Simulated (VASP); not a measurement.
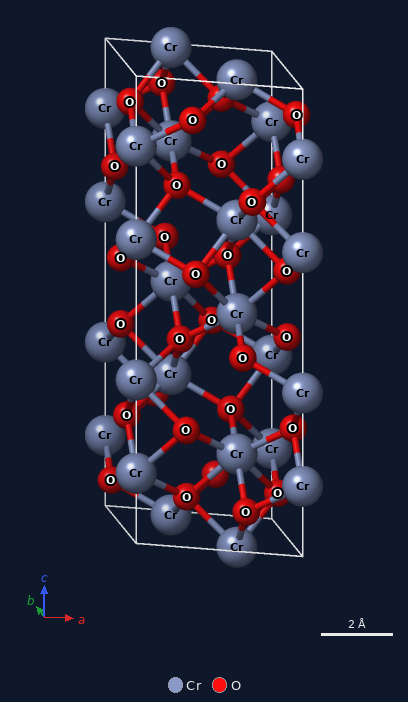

Figure 1. The starting structure (ball-and-stick view of the cell 3 times as large as that of the calculation, set on its symmetry axes, seen slightly off an axis). An atom can appear more than once, as a periodic image. Near neighbours in the periodic cell (some may lie outside the picture): Cr has 6 O at 1.97 to 2.03 Å; O has 4 Cr at 1.97 to 2.03 Å.

# Cr2O3: geometry relaxation (part 1 of 3)

System: Cr2O3 (R-3c, 10 atoms in the cell).
Method: Kohn-Sham DFT of a periodic cell, r2SCAN, VASP PAW PBE potentials, recommended, spin-polarised (VASP 6.6.1).

The structure derives from an entry of the Crystallography Open Database.

### INCAR
```
  ALGO = Normal
  AMIX = 0.2
  AMIX_MAG = 0.8
  BMIX = 1E-4
  BMIX_MAG = 1E-4
  EDIFF = 1E-7
  EDIFFG = -0.005
  ENCUT = 600
  IBRION = 2
  ISIF = 3
  ISMEAR = 1
  ISPIN = 2
  KPAR = 4
  LASPH = T
  LCHARG = F
  LMAXMIX = 4
  LMIXTAU = T
  LORBIT = 11
  LREAL = F
  LWAVE = F
  MAGMOM = 3 3 3 3 0 0 0 0 0 0
  METAGGA = R2SCAN
  NELM = 150
  NSW = 90
  PREC = Accurate
  SIGMA = 0.1
```

### KPOINTS
```
k-points
0
Gamma
  9 9 9
```

### POSCAR
```
Cr2O3                                   
1.0
    2.5008181982      1.4438480577      4.5082038081
   -2.5008181982      1.4438480577      4.5082038081
    0.0000000000     -2.8876961154      4.5082038081
  Cr              O             
     4     6
Direct
     0.3498255754388468    0.3498255754388468    0.3498255754388468
     0.1501744245611532    0.1501744245611532    0.1501744245611532
     0.6501744245611532    0.6501744245611532    0.6501744245611532
     0.8498255754388468    0.8498255754388468    0.8498255754388468
     0.5518018830419373    0.9481981169580627    0.2500000000000000
     0.2500000000000049    0.5518018830419421    0.9481981169580526
     0.9481981169580579    0.2499999999999950    0.5518018830419474
     0.4481981169580626    0.0518018830419374    0.7500000000000000
     0.7499999999999950    0.4481981169580577    0.0518018830419473
     0.0518018830419424    0.7500000000000050    0.4481981169580527
```

Command:
```bash
cat potpaw_PBE.64/Cr_pv/POTCAR potpaw_PBE.64/O/POTCAR > POTCAR
mpirun -np 4 vasp_std > vasp.out
```

### OSZICAR
```
N       E                     dE             d eps       ncg     rms          rms(c)
DAV:   1     0.124624880771E+04    0.12462E+04   -0.50788E+04 19296   0.197E+03
DAV:   2    -0.473068643694E+01   -0.12510E+04   -0.11651E+04 19984   0.581E+02
DAV:   3    -0.152755478797E+03   -0.14802E+03   -0.14317E+03 21640   0.202E+02
DAV:   4    -0.157936761195E+03   -0.51813E+01   -0.51271E+01 22040   0.364E+01
DAV:   5    -0.158083491315E+03   -0.14673E+00   -0.14641E+00 26240   0.540E+00    0.441E+01
DAV:   6    -0.119742962451E+03    0.38341E+02   -0.41128E+01 24368   0.462E+01    0.263E+01
DAV:   7    -0.119754224673E+03   -0.11262E-01   -0.13600E+01 24720   0.234E+01    0.192E+01
DAV:   8    -0.119983002757E+03   -0.22878E+00   -0.16194E+00 20144   0.112E+01    0.159E+01
DAV:   9    -0.120197344018E+03   -0.21434E+00   -0.81738E-01 25256   0.856E+00    0.707E+00
DAV:  10    -0.120169594942E+03    0.27749E-01   -0.38083E-01 23000   0.608E+00    0.281E+00
DAV:  11    -0.120167911050E+03    0.16839E-02   -0.35450E-01 25400   0.396E+00    0.194E+00
DAV:  12    -0.120161181172E+03    0.67299E-02   -0.60077E-02 24048   0.192E+00    0.113E+00
DAV:  13    -0.120160701470E+03    0.47970E-03   -0.43196E-03 24976   0.333E-01    0.355E-01
DAV:  14    -0.120160624087E+03    0.77384E-04   -0.89955E-04 23280   0.218E-01    0.138E-01
DAV:  15    -0.120160712726E+03   -0.88639E-04   -0.24262E-04 23568   0.107E-01    0.800E-02
DAV:  16    -0.120160687763E+03    0.24962E-04   -0.22985E-04 24888   0.119E-01    0.640E-02
DAV:  17    -0.120160709768E+03   -0.22005E-04   -0.39670E-05 24944   0.535E-02    0.177E-02
DAV:  18    -0.120160712058E+03   -0.22894E-05   -0.46337E-06 24552   0.120E-02    0.137E-02
DAV:  19    -0.120160716434E+03   -0.43764E-05   -0.29517E-07 19584   0.376E-03    0.770E-03
DAV:  20    -0.120160718017E+03   -0.15827E-05   -0.74336E-08 11960   0.203E-03    0.572E-03
DAV:  21    -0.120160720839E+03   -0.28222E-05   -0.74789E-07 20616   0.531E-03    0.174E-03
DAV:  22    -0.120160720159E+03    0.67974E-06   -0.54737E-08 10296   0.189E-03    0.975E-04
DAV:  23    -0.120160720528E+03   -0.36836E-06   -0.18789E-08 10168   0.695E-04    0.377E-04
DAV:  24    -0.120160720489E+03    0.38859E-07   -0.32207E-09 10096   0.323E-04
   1 F= -.12016072E+03 E0= -.12016154E+03  d E =-.120161E+03  mag=    12.0000
       N       E                     dE             d eps       ncg     rms          rms(c)
DAV:   1    -0.120160794631E+03   -0.74103E-04   -0.10175E-02 21256   0.101E+00    0.116E-01
DAV:   2    -0.120160798740E+03   -0.41097E-05   -0.81408E-04 19128   0.211E-01    0.766E-02
DAV:   3    -0.120160737237E+03    0.61503E-04   -0.13106E-04 22200   0.790E-02    0.417E-02
DAV:   4    -0.120160756758E+03   -0.19520E-04   -0.15906E-05 21952   0.218E-02    0.232E-02
DAV:   5    -0.120160767871E+03   -0.11113E-04   -0.62903E-06 22704   0.130E-02    0.159E-02
DAV:   6    -0.120160763999E+03    0.38716E-05   -0.31644E-07 20816   0.367E-03    0.119E-02
DAV:   7    -0.120160762589E+03    0.14101E-05   -0.16465E-07 12712   0.286E-03    0.695E-03
DAV:   8    -0.120160762960E+03   -0.37099E-06   -0.11144E-07 10448   0.208E-03    0.445E-03
DAV:   9    -0.120160762978E+03   -0.17542E-07   -0.23698E-08  9800   0.103E-03
   2 F= -.12016076E+03 E0= -.12016157E+03  d E =-.424890E-04  mag=    12.0000
```

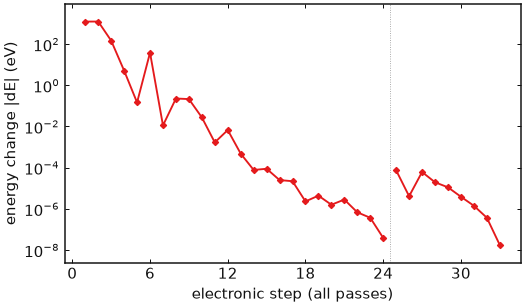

Figure 2. Convergence of the self-consistent field: energy change |dE| against the electronic step. Each stretch between dotted lines is the SCF of one geometry step of a relaxation. The 2 ionic steps take 9 to 24 electronic steps each. The density is held fixed in the first few steps, and dE rises again when its update begins.

### Parts of OUTCAR
```
AMIX = 0.2
   AMIX_MAG = 0.8
   EDIFF = 1E-7
   EDIFFG = -0.005
   ENCUT = 600
   IBRION = 2
   ISIF = 3
   ISMEAR = 1
   ISPIN = 2
   LASPH = T
   LORBIT = 11
   LREAL = F
   METAGGA = R2SCAN
   NELM = 150
   NSW = 90
   PREC = Accurate

 ion  position               nearest neighbor table
   1  0.350  0.350  0.350-   9 1.97   8 1.97  10 1.97   6 2.03   7 2.03   5 2.03   2 2.70   3 2.92
                             3 2.92   3 2.92
   2  0.150  0.150  0.150-  10 1.97   8 1.97   9 1.97   7 2.03   6 2.03   5 2.03   1 2.70   4 2.92
                             4 2.92   4 2.92
   3  0.650  0.650  0.650-   6 1.97   5 1.97   7 1.97   9 2.03  10 2.03   8 2.03   4 2.70   1 2.92
                             1 2.92   1 2.92
   4  0.850  0.850  0.850-   7 1.97   5 1.97   6 1.97  10 2.03   9 2.03   8 2.03   3 2.70   2 2.92
                             2 2.92   2 2.92
   5  0.552  0.948  0.250-   3 1.97   4 1.97   1 2.03   2 2.03
   6  0.250  0.552  0.948-   3 1.97   4 1.97   1 2.03   2 2.03
   7  0.948  0.250  0.552-   4 1.97   3 1.97   2 2.03   1 2.03
   8  0.448  0.052  0.750-   1 1.97   2 1.97   3 2.03   4 2.03
   9  0.750  0.448  0.052-   1 1.97   2 1.97   3 2.03   4 2.03
  10  0.052  0.750  0.448-   2 1.97   1 1.97   4 2.03   3 2.03

  LATTYP: Found a trigonal (rhomboedric) cell.
 ALAT       =     5.3537547992
 COS(alpha) =     0.5636074946

  Lattice vectors:

 A1 = (   2.5008181982,   1.4438480577,   4.5082038081)
 A2 = (  -2.5008181982,   1.4438480577,   4.5082038081)
 A3 = (   0.0000000000,  -2.8876961154,   4.5082038081)

Analysis of symmetry for initial positions (statically):
=====================================================================
 Subroutine PRICEL returns:
 Original cell was already a primitive cell.

 Routine SETGRP: Setting up the symmetry group for a
 trigonal (rhombohedral) supercell.

 Subroutine GETGRP returns: Found 12 space group operations
 (whereof  6 operations were pure point group operations)
 out of a pool of 12 trial point group operations.

The static configuration has the point symmetry S_6 .
 The point group associated with its full space group is D_3d.

Analysis of symmetry for dynamics (positions and initial velocities):
=====================================================================
 Subroutine PRICEL returns:
 Original cell was already a primitive cell.

 Routine SETGRP: Setting up the symmetry group for a
 trigonal (rhombohedral) supercell.

 Subroutine GETGRP returns: Found 12 space group operations
 (whereof  6 operations were pure point group operations)
 out of a pool of 12 trial point group operations.

The dynamic configuration has the point symmetry S_6 .
 The point group associated with its full space group is D_3d.

Analysis of structural, dynamic, and magnetic symmetry:
=====================================================================
 Subroutine PRICEL returns:
 Original cell was already a primitive cell.

 Routine SETGRP: Setting up the symmetry group for a
 trigonal (rhombohedral) supercell.

 Subroutine GETGRP returns: Found 12 space group operations
 (whereof  6 operations were pure point group operations)
 out of a pool of 12 trial point group operations.

The overall configuration has the point symmetry S_6 .
 The point group associated with its full space group is D_3d.

 Subroutine INISYM returns: Found 12 space group operations
 (whereof  6 operations are pure point group operations),
 and found     1 'primitive' translations

----------------------------------------------------------------------------------------

                                     Primitive cell

  volume of cell :      97.6694

  direct lattice vectors                    reciprocal lattice vectors
     2.500818198  1.443848058  4.508203808     0.199934566  0.115432275  0.073939278
    -2.500818198  1.443848058  4.508203808    -0.199934566  0.115432275  0.073939278
     0.000000000 -2.887696115  4.508203808     0.000000000 -0.230864551  0.073939278

  length of vectors
     5.353754799  5.353754799  5.353754797     0.242415877  0.242415877  0.242415877

  position of ions in fractional coordinates (direct lattice)
     0.349825575  0.349825575  0.349825575
     0.150174425  0.150174425  0.150174425
     0.650174425  0.650174425  0.650174425
     0.849825575  0.849825575  0.849825575
     0.551801883  0.948198117  0.250000000
     0.250000000  0.551801883  0.948198117
     0.948198117  0.250000000  0.551801883
     0.448198117  0.051801883  0.750000000
     0.750000000  0.448198117  0.051801883
     0.051801883  0.750000000  0.448198117

  ion indices of the primitive-cell ions
   primitive index   ion index
                 1           1
                 2           2
                 3           3
                 4           4
                 5           5
                 6           6
                 7           7
                 8           8
                 9           9
                10          10

----------------------------------------------------------------------------------------

 KPOINTS: k-points

Automatic generation of k-mesh.
 Grid dimensions read from file:
 generate k-points for:    9    9    9

 Generating k-lattice:

  Cartesian coordinates                     Fractional coordinates (reciprocal lattice)
     0.022214952  0.012825808  0.008215475     0.111111111 -0.000000000  0.000000000
    -0.022214952  0.012825808  0.008215475    -0.000000000  0.111111111  0.000000000
     0.000000000 -0.025651617  0.008215475     0.000000000  0.000000000  0.111111111

  Length of vectors
     0.026935097  0.026935097  0.026935097

  Shift w.r.t. Gamma in fractional coordinates (k-lattice)
     0.000000000  0.000000000  0.000000000

 Subroutine IBZKPT returns following result:
 ===========================================

 Found     85 irreducible k-points:

 Following reciprocal coordinates:
            Coordinates               Weight
  0.000000  0.000000  0.000000      1.000000
  0.111111  0.000000  0.000000      6.000000
  0.222222  0.000000  0.000000      6.000000
  0.333333  0.000000  0.000000      6.000000
  0.444444  0.000000  0.000000      6.000000
  0.111111  0.111111  0.000000      6.000000
  0.222222  0.111111  0.000000     12.000000
  0.333333  0.111111  0.000000     12.000000
  0.444444  0.111111  0.000000     12.000000
 -0.444444  0.111111  0.000000     12.000000
 -0.333333  0.111111 -0.000000     12.000000
 -0.222222  0.111111  0.000000     12.000000
 -0.111111  0.111111  0.000000      6.000000
  0.222222  0.222222  0.000000      6.000000
  0.333333  0.222222 -0.000000     12.000000
  0.444444  0.222222  0.000000     12.000000
 -0.444444  0.222222  0.000000     12.000000
 -0.333333  0.222222 -0.000000     12.000000
 -0.222222  0.222222  0.000000      6.000000
  0.333333  0.333333  0.000000      6.000000
  0.444444  0.333333  0.000000     12.000000
 -0.444444  0.333333 -0.000000     12.000000
 -0.333333  0.333333  0.000000      6.000000
  0.444444  0.444444  0.000000      6.000000
 [... further k-points ...]
   k-points           NKPTS =     85   k-points in BZ     NKDIM =     85   number of bands    NBANDS=     56
   number of dos      NEDOS =    301   number of ions     NIONS =     10
   total plane-waves  NPLWV = 110592
   dimension x,y,z NGX =    48 NGY =   48 NGZ =   48
   dimension x,y,z NGXF=    96 NGYF=   96 NGZF=   96
   ions per type =               4   6
   NGX,Y,Z   is equivalent  to a cutoff of  14.91, 14.91, 14.91 a.u.
   NGXF,Y,Z  is equivalent  to a cutoff of  29.81, 29.81, 29.81 a.u.
 SYSTEM =  unknown system
   PREC   = accura    normal or accurate (medium, high low for compatibility)
   ISTART =      0    job   : 0-new  1-cont  2-samecut
   ICHARG =      2    charge: 1-file 2-atom 10-const
   ISPIN  =      2    spin polarized calculation?
   LNONCOLLINEAR =      F non collinear calculations
   LSORBIT =      F    spin-orbit coupling
   LASPH  =      T    aspherical Exc in radial PAW
   ENCUT  =  600.0 eV  44.10 Ry    6.64 a.u.  10.69 10.69 10.69*2*pi/ulx,y,z
   NELM   =    150;   NELMIN=  2; NELMDL= -5     # of ELM steps
   EDIFF  = 0.1E-06   stopping-criterion for ELM
   LREAL  =      F    real-space projection
   EDIFFG = -.5E-02   stopping-criterion for IOM
   NSW    =     90    number of steps for IOM
   IBRION =      2    ionic relax: 0-MD 1-quasi-New 2-CG
   NFREE  =      1    steps in history (QN), initial steepest desc. (CG)
   ISIF   =      3    stress and relaxation
   ISYM   =      2    0-nonsym 1-usesym 2-fastsym
   POTIM  = 0.5000    time-step for ionic-motion
   TEBEG  =    0.0;   TEEND  =   0.0 temperature during run
   PSTRESS=    0.0 pullay stress
   NELECT =      84.0000    total number of electrons
   NUPDOWN=      -1.0000    fix difference up-down
   EMIN   =  10.00;   EMAX   =-10.00  energy-range for DOS
   EFERMI =   0.00;   METHOD = LEGACY
   ISMEAR =     1;   SIGMA  =   0.10  broadening in eV -4-tet -1-fermi 0-gaus
   EFERMI_NEDOS =   21; number of points for ismear=-14 and -15
   IALGO  =     38    algorithm
   IMIX   =      4    mixing-type and parameters
     AMIX     =   0.20;   BMIX     =  0.00
     AMIX_MAG =   0.80;   BMIX_MAG =  0.00
  volume/ion in A,a.u.               =       9.77        65.91
  Fermi-wavevector in a.u.,A,eV,Ry     =   1.556856  2.942031 32.977811  2.423801
  Thomas-Fermi vector in A             =   2.660591
   LORBIT       =     11    0 simple, 1 ext, 2 COOP (PROOUT), +10 PAW based schemes
   METAGGA = R2SCAN    functional components
   LHFCALC =     F    Hartree Fock is set to
   AEXX    =    0.0000 exact exchange contribution
   IVDW    =     0    specifies the selected vdW correction
   LEPSILON=     F    determine dielectric tensor
   LRPA    =     F    only Hartree local field effects (RPA)
 conjugate gradient relaxation of ions
 spin polarized calculation
 Methfessel and Paxton  Order N= 1 SIGMA  =   0.10
  energy-cutoff  :      600.00
  volume of cell :       97.67
 maximum number of plane-waves:      3275
 NGX is ok and might be reduce to    48
   NGX = 21   NGY = 21   NGZ = 21

--------------------------------------- Ionic step        1  -------------------------------------------

 number of electron      83.9999990 magnetization      11.9999998

 Free energy of the ion-electron system (eV)
  ---------------------------------------------------
  ext. energy  EPLUGINS =         0.00000000
  ---------------------------------------------------
  free energy    TOTEN  =      -120.16072049 eV

  energy without entropy =     -120.16316796  energy(sigma->0) =     -120.16153631

------------------------ aborting loop because EDIFF is reached ----------------------------------------
```

Run time: the r2SCAN cell relaxation behind this (10 atoms in its input) took 53 min on 4 MPI ranks of Intel Xeon Platinum 8559C (Emerald Rapids). The host was shared, so the time is rough.
